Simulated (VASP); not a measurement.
# Electronic density of states of GdAl₂ by spin

GdAl₂ (space group Fd3̄m, No. 227), with a = 7.871 Å. A SCAN+U calculation with U = 5 eV on Gd f in VASP (7 × 7 × 7 k-points). The cell was relaxed with SCAN+U. Zero is the Fermi level. The minority spin is drawn to the left.

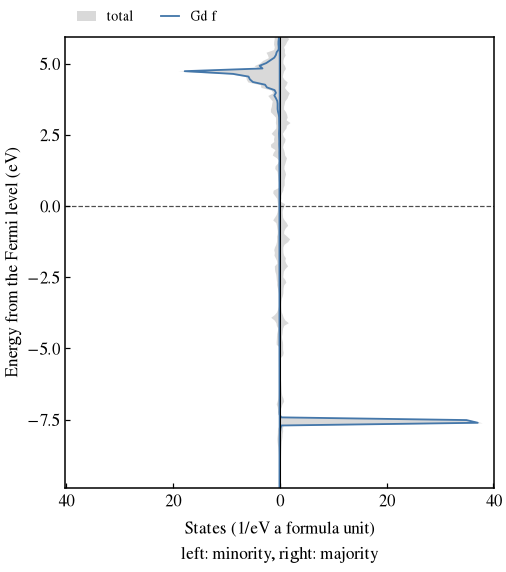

The majority spin holds 7.74 more electrons a formula unit than the minority spin, so the spin moment is 7.74 μB. Of the few simple magnetic orders tried, parallel moments have the lowest energy. The curves by orbital count only what lies inside spheres round the atoms. The run says nothing on whether this crystal structure is the stable one.

Run time: 2.2 min on 8 MPI ranks of Intel Xeon 6975P-C (Granite Rapids), shared host (VASP, SCF and DOS, SCAN+U, spin-polarised, GdAl2, 6 atoms, k-mesh 7×7×7, cutoff 450 eV).
